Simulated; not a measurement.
# Charge state +1 of Br_O in CaO (Fm-3m), part 2 of 2

Aim: the structure, spin and electronic states of Br_O in CaO (Fm-3m) with charge +1. The model is a cell of 54 host atoms with 1 O taken out and 1 Br put in.

Plane-wave PAW DFT, r2SCAN; relaxation and single points of a defect supercell at fixed charge in a uniform background.

So far: Starting point; Relaxation, r2SCAN.

## Step 3: Levels and charges at this geometry

Level of this step: plane-wave PAW DFT, r2SCAN; single point of a charged defect supercell on the structure relaxed with r2SCAN; PAW set soft_1.

Defect states can disperse in a cell of this size, so the energy is taken again at a 2×2×2 shifted mesh, on the relaxed structure. This run also reports how far each state near the gap is spread.

The sampling is now a 2×2×2 shifted mesh.

qp1.point/input.yaml reads:

```yaml
crystal:
  checkpoint: "../qp1.relax.run"
  host: checkpoint
total_charge: 1
basis:
  ecutwfc: 500
  xc_grid: 2
hamiltonian:
  xc: r2scan
  pseudopotentials: { kind: paw, paw: { folder: soft_1 } }
kpoints:
  mp_grid: { grid: [2, 2, 2], shift: [0.5, 0.5, 0.5] }
scf:
  occupations: { method: fermi_dirac, width: 0.01 }
  max_iter: 80
output:
  forces: true
  eigenvalues: true
  charged_corrections:
    epsilon: 3.85
    static_epsilon: 16.67
    defect_position: [0.5, 0.5, 0.5]
  eigenstates: { localisation: true }
  populations: true
  band_densities: [{ bands: [v1, v1] }, { bands: [c1, c1] }]
  write_density: true
  write_potential: true
  volumetric_format: npy
  elf: true
checkpoint:
  read: "../qp1.relax.run"
  write: "../qp1.point.run"
  compress: false
  write_wavefunctions: false
  write_every: 100000
```

Command:

```bash
> dft run input.yaml --threads 4 --pin off --max-ram 7536MiB --backend cpu --events-out ev --progress --plain --runs-dir out
```

Numbers of over 12 decimals in the logs are rounded to 6 here.

The program printed:

```text
[...]
crystal.checkpoint: the structure is that of <dir>, a `relax` run, at its step 5: its result, under r2scan at a charge of 1 e; 54 atoms read, 0 with a starting moment; crystal.structure_sha256 for this input is
[...]
Crystal: 54 atoms, lattice volume = 744.345 Å³
Basis set: ecut = 500 eV, 18883 PW (Γ), exchange–correlation on 150×150×150 points (8 copies of the dense FFT grid, shifted against one another)
Bands: 270, of which v1, the nominal top of the filled ones, is band 216 counted from 1 (215 counted from 0)
Symmetry: 1 space group operations
[...]
k-points: 4 of 8 (time reversal used)
[...]
SCF iter   6: F=-66873.029689 eV  HF=-66873.029689 eV  |F-HF|=3.20e-10  |Δ(HF+E_count)|=   2.18e-7  Δρ=1.68e-6  dr2=1.24e-8  dr2_τ=2.62e-9  ethr=2.31e-11  ⟨swp⟩=20.0  Hψ=9095  notcnv=0
SCF 1 converged in 6 iterations: F = -66873.029689 eV  dr2 = 1.24e-8
[...]
SCF converged after 6 iterations
Free energy (F): -66873.029689 eV
[...]
Internal energy: -66873.029689 eV  (E = F + TS)
E sigma→0 (E₀):  -66873.029689 eV
Fermi energy:    9.815200 eV
[...]
--- Forces (eV/Å), atoms counted from 1 ---
  atom   1  Ca    -0.00147012     0.00072436     0.00177506
  atom   2  O     -0.00371916    -0.00247210    -0.00562082
  [... 23 atoms left out ...]
  atom  26  O     -0.00243923    -0.00735327    -0.00028648
  [... 1 atom left out ...]
  atom  28  Br    -0.00034001    -0.00102005    -0.00153270
  atom  29  Ca    -0.00237820     0.00040865     0.02627297
  [... 2 atoms left out ...]
  atom  32  O      0.00212117    -0.00493771     0.00090780
  atom  33  Ca     0.00021369     0.02860515     0.00143208
  [... 1 atom left out ...]
  atom  35  Ca    -0.02089205    -0.00052651     0.00387440
  [... 8 atoms left out ...]
  atom  44  O     -0.00265873    -0.00015682     0.00264272
  atom  45  Ca     0.03093841     0.00073146    -0.00234957
  [... 1 atom left out ...]
  atom  47  Ca     0.00232671    -0.02615341    -0.00216226
  [... 3 atoms left out ...]
  atom  51  Ca     0.00211386     0.00272416    -0.03248541
  [... 3 atoms left out ...]
  max |Σ_I F_I| component: 3.95e-2 eV/Å
--- Charged-cell corrections in eV (Makov–Payne, q = +1.000 e, ε = 3.850 of the electrons, 16.670 with the ions) ---
[...]
E_corr1          = +0.595995  (monopole, q²α_M/2εL)
  F Makov-Payne    = n/a  (the rows are of the electrons' constant alone; dft place-levels tells what screens the charge)
[...]
--- Band table (eV) ---
[...]
[... further k-points left out ...]
--- Löwdin populations: 54 sites ---
  site symbol       q [e]
     0     Ca      8.3229
     1      O      7.3629
  [... 23 atoms left out ...]
    25      O      7.3622
  [... 1 atom left out ...]
    27     Br      7.5957
    28     Ca      8.3338
  [... 2 atoms left out ...]
    31      O      7.3622
    32     Ca      8.3338
  [... 1 atom left out ...]
    34     Ca      8.3338
  [... 8 atoms left out ...]
    43      O      7.3622
    44     Ca      8.3338
  [... 1 atom left out ...]
    46     Ca      8.3338
  [... 3 atoms left out ...]
    50     Ca      8.3338
  [... 3 atoms left out ...]
  spilling = 0.018308 (of n_electrons = 432.000000)
--- Band densities, each state counted as filled ---
  window                                       electrons  max residual (eV)  cut levels
  bands: [v1, v1]                               2.000000             2.1e-9           1
  bands: [c1, c1]                               2.000000             1.8e-5           1
```

It took 1.9 min on 4 threads of Arm Neoverse V1, shared host; peak memory 4.7 GiB.

Under r2SCAN at a 2×2×2 shifted mesh the largest force component on this structure is 0.03 eV/Å.

From eigenstates.tsv, first k-point; energies on the run's zero. The participation number counts the atoms that a state is spread over, of 54; bands count from 0.

```csv
spin,band,energy (eV),occupation,participation,largest share on,share
both,210,7.327,2.00,19.9,O48,0.08
both,211,7.330,2.00,20.3,O54,0.08
both,212,7.330,2.00,20.2,O2,0.08
both,213,7.451,2.00,24.3,O36,0.06
both,214,7.593,2.00,25.1,O2,0.05
both,215,7.593,2.00,25.1,O54,0.05
both,216,12.252,0.00,45.6,Ca51,0.03
both,217,12.252,0.00,45.6,Ca45,0.03
both,218,12.333,0.00,43.5,Br28,0.04
both,219,12.699,0.00,44.6,Ca45,0.03
both,220,12.699,0.00,44.6,Ca51,0.03
```

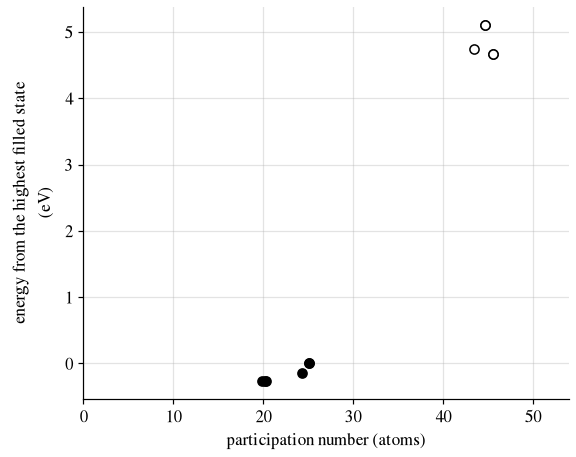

States next to the filling edge at the first k-point: energy against spread. Filled marks are occupied, open marks empty.

Under r2SCAN at the first k-point of a 2×2×2 shifted mesh, the highest filled state is spread over 25 of 54 atoms, and the lowest empty one, 4.66 eV above it, is spread over 46 of 54 atoms.

Löwdin populations of the atoms near the centre, and their excess over far atoms of the same element, which can also hold differences between inequivalent host sites (the log counts sites from 0):

| atom | distance from the centre (Å) | electrons | excess |
| --- | --- | --- | --- |
| Br28 | 0.00 | 7.596 | - |
| Ca45 | 2.64 | 8.334 | 0.001 |
| Ca33 | 2.64 | 8.334 | 0.001 |
| Ca51 | 2.64 | 8.334 | 0.001 |
| Ca47 | 2.65 | 8.334 | 0.001 |
| Ca29 | 2.65 | 8.334 | 0.001 |
| Ca35 | 2.65 | 8.334 | 0.001 |
| O26 | 3.39 | 7.362 | -0.004 |

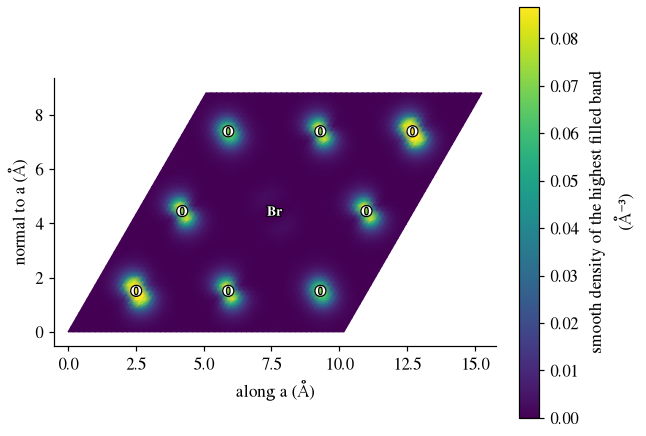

Smooth density of the highest filled band in the ac plane at fractional y = 0.500, through the centre, with atoms of O and Br within 0.45 Å of it.

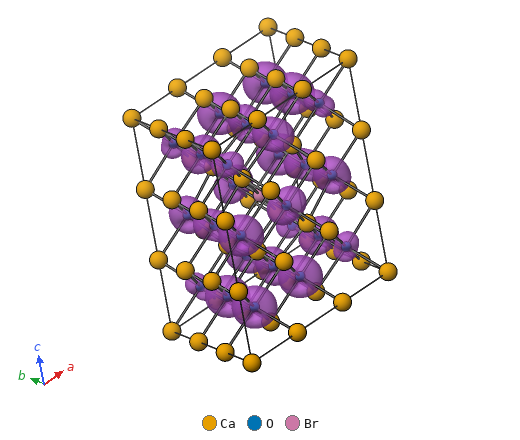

Surface of smooth density of the highest filled band = 0.0077 Å⁻³, which holds about 70 % of the integral of its size. Bonds to atoms that aren't drawn are left out.

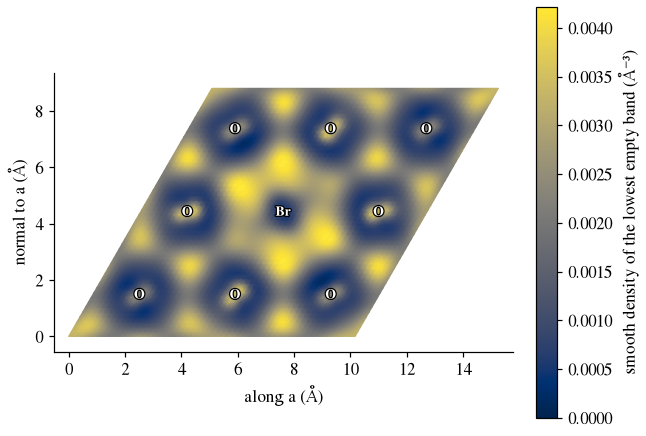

Smooth density of the lowest empty band in the ac plane at fractional y = 0.500, through the centre, with atoms of O and Br within 0.45 Å of it.

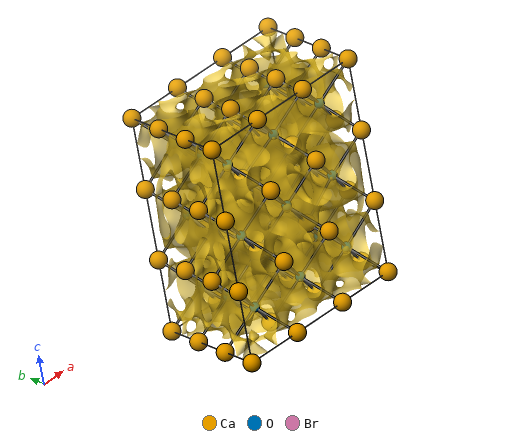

Surface of smooth density of the lowest empty band = 0.0026 Å⁻³, which holds about 70 % of the integral of its size. Bonds to atoms that aren't drawn are left out.

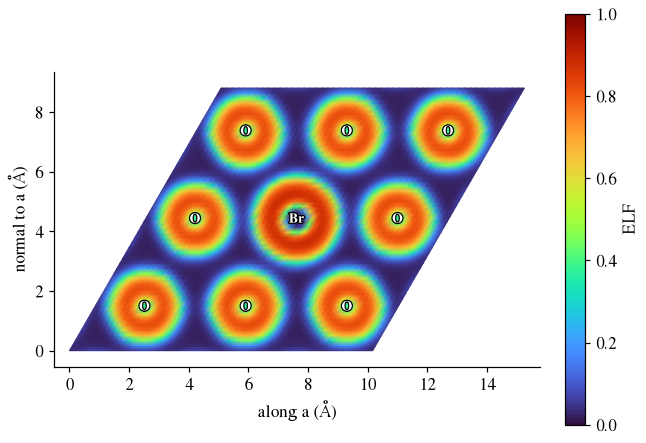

ELF in the ac plane at fractional y = 0.500, through the centre, with atoms of O and Br within 0.45 Å of it. It is the smooth field of the valence electrons, not physical close to the nuclei.

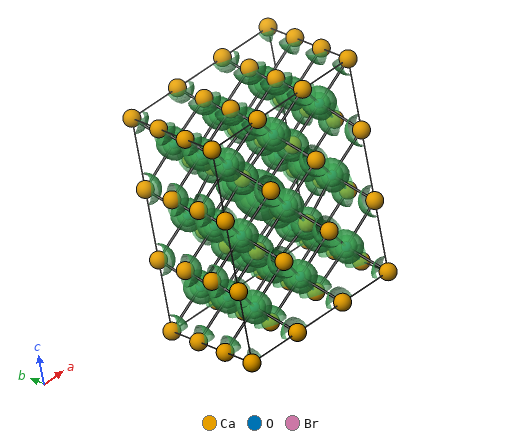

Surface of ELF = 0.8. Bonds to atoms that aren't drawn are left out.

From the caveats of place-levels on the r2SCAN run of this state at a 2×2×2 shifted mesh, each cut to its opening words:

- charge +1: how wide its charge is, is not read beside other atoms or cores, and a band state would take no correction
- charge +1: its alignment with the host at atomic sites is doubtful: the cell is too small to show whether the defect's potential has decayed: take a larger one

## Step 4: Outcome

- charge: +1
- total moment: none, the run has no spin polarisation
- energy gained in the first finished relaxation of this state as set up: 4.43 eV, from the randomly displaced start
- largest displacement from the ideal sites: 0.25 Å
- neighbours of Br28: Ca 2.64, Ca 2.64, Ca 2.64, Ca 2.64, Ca 2.64, Ca 2.64 Å
- move of Br28 off its site: 0.00 Å
- highest filled state at the first k-point: spread over 25 of 54 atoms
- lowest empty state at the first k-point: 4.66 eV above it, spread over 46 of 54 atoms

**Reading.** At charge +1 the cell relaxes by 4.43 eV from its start (a figure that depends in part on that start) in its first finished relaxation; after the last one (r2SCAN) atoms stand up to 0.25 Å from the ideal sites; at the first k-point the highest filled state is spread over 25 of 54 atoms and the lowest empty one lies 4.66 eV above it. place-levels (r2SCAN) holds charge +1 at 0 μB, and puts (+1/0) at 4.22 eV above the valence top, with a gap of 4.20 eV. The energy fell by 4.434 eV from the randomly displaced start; against the sites as typed, Ca45 ends farthest off, by 0.25 Å, once the mean shift is taken out. Against a neutral run at the same places, place-levels reads the difference in charge as wide (3.78 Å where it is widest against the cell, wide from 1.44 Å); the carrier so read can be that of either run. Limits: r2SCAN makes the gap too small and tends to spread out bound carriers.

[Logs are printed without paths, hosts, clocks, repeated set-up lines and the standing remarks that a program may print on its own settings, such as how far it seeks lower states.]

[Hosts, paths, dates, database ids (printed as entryN), source tags and the programs' standing remarks are cut or masked in the printed files.]

[A defect's name tells the site on which it was built; relaxed atoms can leave that site.]

[For some hosts the program warned that the k-mesh of the response run may be too coarse for force constants and the static dielectric constant; such warnings are not shown here.]
